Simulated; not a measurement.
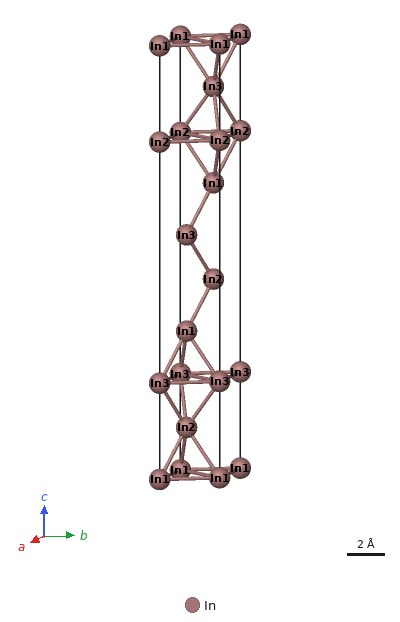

**Figure 1.** The structure (ball-and-stick view of the cell 3 times as large as that of the calculation, set on its symmetry axes, seen slightly off an axis; atoms are numbered from 1 in the order of the input). An atom can appear more than once, as a periodic image.

## Run report: In, band-structure calculation

System: In (R-3m, 3 atoms in the cell).
Method: DFT, PBEsol, all-electron LAPW, scalar-relativistic, no spin polarisation.

The structure derives from a Materials Project entry. It belongs to a series of runs on one base structure; here: zz strain of -2 %. Figures and captions count atoms from 1; the log counts them from 0 in places.

Input
```yaml
crystal:
  lattice:
    - [1.6696368166, 0.9639652655, 8.043313985]
    - [-1.6696368166, 0.9639652655, 8.043313985]
    - [0.0, -1.927930531, 8.043313985]
  atoms:
    - { symbol: In, position: [0.0, 0.0, 0.0] }
    - { symbol: In, position: [0.77801224, 0.77801224, 0.77801224] }
    - { symbol: In, position: [0.22198776, 0.22198776, 0.22198776] }
kpoints:
  mp_grid: { grid: [14, 14, 14] }
  band_path:
    path:
      - [0.0, 0.0, 0.0]
      - [0.5, 0.5, 0.5]
      - [0.8237578332, 0.1762421668, 0.5]
      - [0.5, -0.1762421668, 0.1762421668]
      - [0.5, 0.0, 0.0]
      - [0.0, 0.0, 0.0]
      - [0.3381210834, -0.3381210834, 0.0]
      - [0.6618789166, 0.0, 0.3381210834]
      - [0.5, 0.0, 0.5]
    npoints: 5
scf:
  occupations: { method: fermi_dirac, width: 0.05 }
hamiltonian:
  xc: pbesol
  pseudopotentials: { kind: all_electron, lapw: { basis_error: 0.0005 } }
output:
  forces: true
  stress: true
  eigenvalues: true
```

Launched with:
```bash
dft run input.yaml --threads 1 --pin off --max-ram 6144MiB --backend cpu --events-out ev --progress --plain --runs-dir out
```

Output
```
LAPW: plane waves up to 7.013 Å⁻¹, error target 5.0e-4 eV per atom; small_component_spin mean_spin; In in spheres of 1.647 Å, 21 of its electrons in bands, Dirac shells [] (how accurate: hamiltonian.pseudopotentials.lapw.basis_error, Limitations)
Engine: dft, x86_64-unknown-linux-gnu
Pseudopotentials: kind: all_electron
Pseudopotential: In, LAPW, valence charge 21, lapw/all_electron/scalar/gaussian/In, Koelling and Harmon's equation, gaussian nucleus
Functional definition: PBEsol
  exchange = pbesol_x
  correlation = pbesol_c
Crystal: 3 atoms, lattice volume = 77.673 Å³
Basis set: ecut = 187.38018273931178 eV, 455 PW (Γ), FFT grids on a1−a3, a2−a3, a3, exchange–correlation at level 2
Bands: 38, of which v1, the nominal top of the filled ones, is band 32 counted from 1 (31 counted from 0)
Symmetry: 12 space group operations
Space group: R-3m (ITA 166), of the structure as read, at distance tolerance 4.3e-5 Å
k-points: 288 of 2744
Non-local potential: In, projectors of the file, none
Initial density: superposition of atomic densities (chi_scale 0.1, normalization cell)
Initial wavefunctions: plane waves of lowest kinetic energy (no species holds an atomic orbital)
Functional: x = pbesol(κ = 0.804, μ = 0.12345679012345678), c = pbesol(β = 0.046)
iter 1 solved again at ethr=2.95e-5 eV; its pass at ethr=1.00e-1 eV (dr2=1.86e-2 eV) is discarded
SCF iter   1: F=—  HF=-479920.763417 eV  |F-HF|=—  |Δ(HF+E_count)|=         —  Δρ=5.82e-3  dr2=1.88e-2  ethr=2.95e-5  ⟨swp⟩=3.3  Hψ=76815  notcnv=0
preconditioner: auto → Kerker (q_TF=auto, 2.635 Å⁻¹)  [metal: Δε(μ)=0.009 eV  Ē_g=15.749 eV  σ=0.050 eV  W_gap=0.04  n_scr=30 (ndim 8)  ℏωp=26.3 eV  f_vac=0.000  D(μ)=1.51/eV (n_scr^D=4)]
SCF iter   2: F=—  HF=-479920.669457 eV  |F-HF|=—  |Δ(HF+E_count)|=   9.40e-2  Δρ=3.15e-3  dr2=7.07e-3  ethr=2.95e-5  ⟨swp⟩=2.0  Hψ=33811  notcnv=0
SCF iter   3: F=—  HF=-479920.661974 eV  |F-HF|=—  |Δ(HF+E_count)|=   7.48e-3  Δρ=2.11e-3  dr2=3.69e-3  ethr=1.12e-5  ⟨swp⟩=2.0  Hψ=33574  notcnv=0
SCF iter   4: F=—  HF=-479920.660719 eV  |F-HF|=—  |Δ(HF+E_count)|=   1.26e-3  Δρ=9.02e-4  dr2=8.90e-4  ethr=5.86e-6  ⟨swp⟩=2.0  Hψ=33574  notcnv=0
iter 5 solved again at ethr=9.96e-8 eV; its pass at ethr=1.41e-6 eV (dr2=6.28e-5 eV) is discarded
SCF iter   5: F=—  HF=-479920.660844 eV  |F-HF|=—  |Δ(HF+E_count)|=   1.25e-4  Δρ=2.24e-4  dr2=6.27e-5  ethr=9.96e-8  ⟨swp⟩=2.0  Hψ=55977  notcnv=0
SCF iter   6: F=—  HF=-479920.660846 eV  |F-HF|=—  |Δ(HF+E_count)|=   2.30e-6  Δρ=5.19e-5  dr2=2.95e-6  ethr=9.95e-8  ⟨swp⟩=2.0  Hψ=33573  notcnv=0
SCF iter   7: F=—  HF=-479920.660847 eV  |F-HF|=—  |Δ(HF+E_count)|=   3.96e-8  Δρ=1.44e-5  dr2=2.19e-7  ethr=4.68e-9  ⟨swp⟩=2.0  Hψ=33572  notcnv=0
SCF iter   8: F=—  HF=-479920.660846 eV  |F-HF|=—  |Δ(HF+E_count)|=   1.78e-8  Δρ=7.42e-6  dr2=2.15e-7  ethr=3.47e-10  ⟨swp⟩=2.0  Hψ=33572  notcnv=0
SCF iter   9: F=-479920.660846 eV  HF=-479920.660846 eV  |F-HF|=5.68e-8  |Δ(HF+E_count)|=   8.74e-8  Δρ=3.61e-6  dr2=5.01e-8  ethr=3.41e-10  ⟨swp⟩=2.0  Hψ=33572  notcnv=0
SCF 1 converged in 9 iterations: F = -479920.660846 eV  dr2 = 5.01e-8
NSCF: frozen V_eff on 41 k-points
SCF converged after 9 iterations
Free energy (F): -479920.660846 eV
Harris-Foulkes:  -479920.660846 eV  (|F-HF|=5.68e-8)
Internal energy: -479920.648463 eV  (E = F + TS)
E sigma→0 (E₀):  -479920.654654 eV
Entropy (-TS):   -0.012384 eV (-4.128 meV/atom)
Fermi energy:    13.558042 eV
--- Per-component energies (eV) ---
  E_band       = -1633.618603
  E_kinetic    = 503693.287783
  E_xc         = -12838.374823
  E_electrostatic = -970775.561423  (all electrons and nuclei)
  E_smearing   = -0.012384  (= −TS)
  E_closure    = 0.000000  (closes the sum)
  E_atoms      = -479911.786467  (free atoms, spherical and without spin; not in F)
  Σ components = -479920.660846   (vs F -479920.660846, Δ=0.00e0)
  Basis errors (estimates in eV, not in F): energy 1.0e-4 per atom: plane waves 1.0e-4 (5.1e-5 summed), levels above the bands 7.7e-50, relativity 8.0e-9, radial functions 2.1e-6, core shells 7.1e-10; eigenvalues (radial functions only) 8.1e-7; not estimated: angular momenta, meshes, grids; target (lapw.basis_error) 5.0e-4; muffin-tin radii In 1.647 Å
--- Forces (eV/Å), atoms counted from 1 ---
  atom   1  In    -0.00000000     0.00000000     0.00000000
  atom   2  In     0.00000000    -0.00000000    -0.02019952
  atom   3  In     0.00000000     0.00000000     0.02019952
  max |Σ_I F_I| component: 1.44e-32 eV/Å
--- Stress (GPa, compression-positive) ---
       -0.579255       0.000000       0.000000
        0.000000      -0.579255      -0.000000
        0.000000      -0.000000       0.041614
  P = ⅓ Tr σ = -0.3723 GPa (-3.723 kbar)
--- Band table (eV; the first three rows and the last of 288) ---
  k-point 0: bands = ["-101.7003", "-101.6964", "-101.6961", "-60.2225", "-60.2188", "-60.2188", "-60.2172", "-60.2160", "-60.2160", "-60.2151", "-60.2151", "-60.2118", "-1.0503", "-1.0488", "-1.0038", "-1.0038", "-0.9922", "-0.9753", "-0.9753", "-0.9638", "-0.9638", "-0.8702", "-0.8702", "-0.7258", "-0.7258", "-0.7125", "-0.7125", "3.9189", "6.4795", "6.5051", "14.3021", "14.3233", "22.1881", "22.1881", "22.2778", "22.2778", "23.7609", "23.7609"]
  k-point 1: bands = ["-101.7003", "-101.6963", "-101.6961", "-60.2224", "-60.2192", "-60.2189", "-60.2170", "-60.2162", "-60.2161", "-60.2153", "-60.2151", "-60.2118", "-1.0477", "-1.0459", "-1.0064", "-0.9977", "-0.9918", "-0.9642", "-0.9614", "-0.9600", "-0.9523", "-0.8754", "-0.8730", "-0.7395", "-0.7247", "-0.7181", "-0.7120", "4.0193", "6.4702", "6.7193", "14.1661", "14.6450", "20.7609", "21.4048", "21.5402", "21.9667", "23.0716", "23.7634"]
  k-point 2: bands = ["-101.7003", "-101.6963", "-101.6961", "-60.2224", "-60.2200", "-60.2191", "-60.2171", "-60.2168", "-60.2163", "-60.2159", "-60.2153", "-60.2120", "-1.0637", "-1.0480", "-1.0050", "-0.9886", "-0.9649", "-0.9554", "-0.9433", "-0.9258", "-0.9191", "-0.8827", "-0.8708", "-0.7655", "-0.7369", "-0.7221", "-0.7103", "4.3226", "6.6540", "7.1490", "14.2078", "15.1489", "18.5833", "19.5309", "20.6064", "21.1206", "21.8908", "22.8150"]
  k-point 287: bands = ["-101.7003", "-101.6964", "-101.6961", "-60.2231", "-60.2188", "-60.2188", "-60.2159", "-60.2159", "-60.2157", "-60.2152", "-60.2152", "-60.2127", "-1.0787", "-1.0085", "-1.0040", "-1.0040", "-1.0019", "-0.9766", "-0.9766", "-0.9669", "-0.9669", "-0.8289", "-0.8289", "-0.8013", "-0.8013", "-0.6737", "-0.6737", "4.5395", "4.5630", "9.3988", "10.1774", "19.8081", "19.8576", "21.7496", "21.7496", "23.1886", "23.1886", "23.3542"]
```

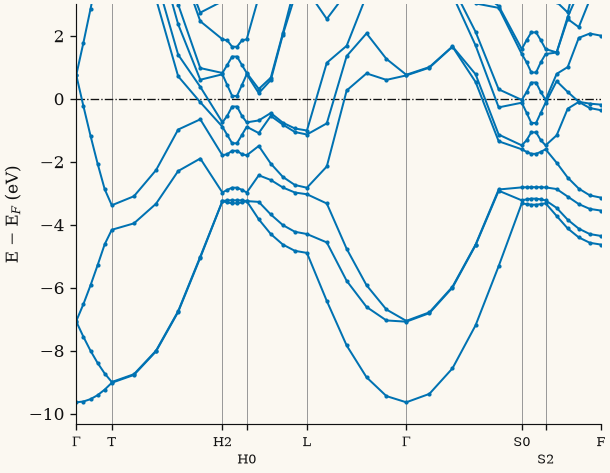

**Figure 2.** Band structure along Γ–T–H2–H0–L–Γ–S0–S2–F, with energies from the Fermi level. Bands cross the Fermi level: a metal at this level of theory.

Results in brief

```json
{"quantity": "outcome", "value": "converged"}
{"quantity": "space group (tolerance 0.01 Å)", "value": "R-3m (166)"}
{"quantity": "electrons in bands (core shells apart)", "value": "63"}
{"quantity": "free energy", "value": "−479920.6608 eV"}
{"quantity": "Fermi energy", "value": "13.558 eV"}
{"quantity": "pressure", "value": "−0.37 GPa"}
{"quantity": "electronic character", "value": "metal"}
{"quantity": "largest force (length of the vector)", "value": "0.020 eV/Å"}
{"quantity": "hardware", "value": "1 thread of Intel Xeon @ 2.90GHz (Ice Lake), 32 GiB of memory available, shared host"}
{"quantity": "wall time", "value": "2.1 min"}
{"quantity": "peak memory", "value": "1.2 GiB"}
```
